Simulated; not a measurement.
# SiNH (singlet): trial inputs and their diagnosis at a displaced geometry (v2)

3 inputs are run for SiNH (singlet) as typed; the log has to tell whether the result can be used and what must change.

The runs use an electronic-structure code, Gaussian basis; the settings change from run to run.

11 further runs of the same task are left out: 3 for a known fault of the program, 2 that didn't finish, 6 set aside as unsound or not needed.

## 1. What is computed

The geometry is a PBE0/def2-TZVP stationary point (not a proven minimum) with its atoms shifted at random (size 0.100 Å).

3 atoms, charge 0, spin multiplicity 1.

Atoms are counted from 1 here; the program's logs count them from 0.

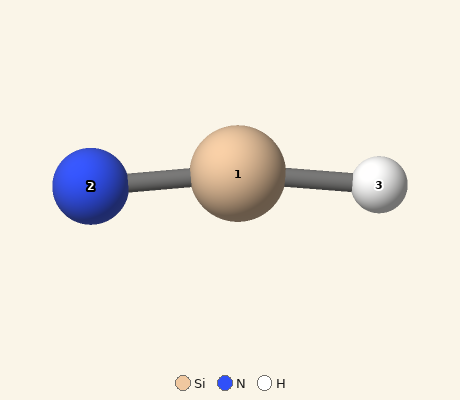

The structure; silicon light orange, nitrogen blue, hydrogen white; atoms are numbered from 1 in the order of the file.

## 2. Input 1

in.yaml reads:

```yaml
crystal:
  periodic: [false, false, false]
  atoms:
    - {symbol: Si, position_ang: [0.084376, 0.005225, 0.018259]}
    - {symbol: N, position_ang: [-0.080498, 0.013599, -1.527083]}
    - {symbol: H, position_ang: [-0.003878, -0.018825, 1.508824]}
basis:
  gaussian: {orbitals: cc-pVTZ}
magnetization: {spin_polarized: false}
correlation: {method: fic_mrcisd_q, electrons: outside_noble_gas}
scf: {lower_state_search: full}
```

The run is started by

```
$ dft run in.yaml --threads 1 --pin off --events-out ev --progress --plain --max-ram 2393MiB
```

What it wrote:

```text
Error: this correlation method needs an active space: name one as the reference
```

Run time: 0.03 s. Hardware: 1 thread of Arm Neoverse V1, shared host.

What is wrong: The run was refused. This method needs an active space and has none. Fix: add an active_space block.

## 3. Input 2

in.yaml reads:

```yaml
crystal:
  periodic: [false, false, false]
  atoms:
    - {symbol: Si, position_ang: [0.084376, 0.005225, 0.018259]}
    - {symbol: N, position_ang: [-0.080498, 0.013599, -1.527083]}
    - {symbol: H, position_ang: [-0.003878, -0.018825, 1.508824]}
basis:
  gaussian: {orbitals: STO-3G, point_charges: [{charge: -0.50, position_ang: [4.517, 0.917, 0.898]}]}
correlation: {method: fic_mrcisd_q, electrons: valence, active_space: {window: {electrons: 2, orbitals: 2}, places: [1, 2]}}
```

The command is unchanged.

What it wrote:

```text
Error: invalid value for `correlation.active_space`: name one of window, places and ras
```

Run time: 0.03 s. Hardware: 1 thread of Arm Neoverse V1, shared host.

**Diagnosis.** The run was refused. The active space is defined twice. To mend it, keep one definition.

## 4. Input 3

in.yaml reads:

```yaml
crystal:
  periodic: [false, false, false]
  atoms:
    - {symbol: Si, position_ang: [-0.080498, 0.013599, -1.227083]}
    - {symbol: N, position_ang: [-0.080498, 0.013599, -1.527083]}
    - {symbol: H, position_ang: [-0.003878, -0.018825, 1.508824]}
basis:
  gaussian: {orbitals: cc-pVTZ}
magnetization: {spin_polarized: false}
correlation: {method: bccd, electrons: outside_noble_gas}
```

Same command.

What it wrote, shortened:

```text
Functional definition: HF
  name "HF"
  cite "Fock, Z. Phys. 61, 126 (1930) doi:10.1007/BF01340294"
  parent pbe
[...]
456 factors; integrals over basis functions are off by at most 1.0e-3 eV
[...]
a density is far from that of the atoms, so the factors are made again for it
542 factors; integrals over basis functions are off by at most 9.5e-4 eV
[...]
mean field -8264.21647772 eV, -303.7043538691 hartree, gradient 1.7e-6 eV, S^2 0.000000; 5 other end points of the search recorded, 0 dependent functions left out; unrestricted orbitals would lower it
[...]
unrestricted determinant -8266.55766574 eV, -303.7903909418 hartree, S^2 1.0150
6 core orbitals not correlated: weight in the atoms' cores, before any rotation towards them, 0.778 or more for the frozen orbitals, at most 0.168 for the correlated occupied ones
reference -8264.21647772 eV, -303.7043538691 hartree; 5, 5 occupied and 67, 67 virtual orbitals, 542 factors
second order -6.10558134 eV of doubles, -0.00000000 eV of singles
cycle   1  -6.76923566 eV  change   -6.6e-1 eV  update   1.2e-1
[...]
cycle  23  -7.82058313 eV  change   -4.6e-6 eV  update   9.2e-6
WARN: the results are in doubt because among natural orbitals full CI differs from the method by -0.126 eV
Total energy: -8272.03706085 eV, -303.9917549983 hartree
In doubt: among natural orbitals full CI differs from the method by -0.126 eV
```

Wall time 11 s (1 thread of Arm Neoverse V1, shared host).

**Diagnosis.** The run converged, which proves nothing about the input. One atom lies on top of another. The shortest distance is 0.30 Å, against 1.49 Å in the geometry of step 1. Its energy belongs to another geometry. Cure: restore its position.

## 5. How the runs ended

| input | level | ended | cause | time |
| --- | --- | --- | --- | --- |
| 1 | 'fic_mrcisd_q'/cc-pVTZ | refused | this method needs an active space and has none | 0.03 s |
| 2 | MRCISD+Q(2,2)/STO-3G | refused | the active space is defined twice | 0.03 s |
| 3 | BCCD on RHF/cc-pVTZ | converged | one atom lies on top of another | 11 s |

2 refused, 1 converged. The input that converges on a wrong geometry or spin is the dangerous one: no error points at it, so geometry and ⟨S²⟩ have to be checked.
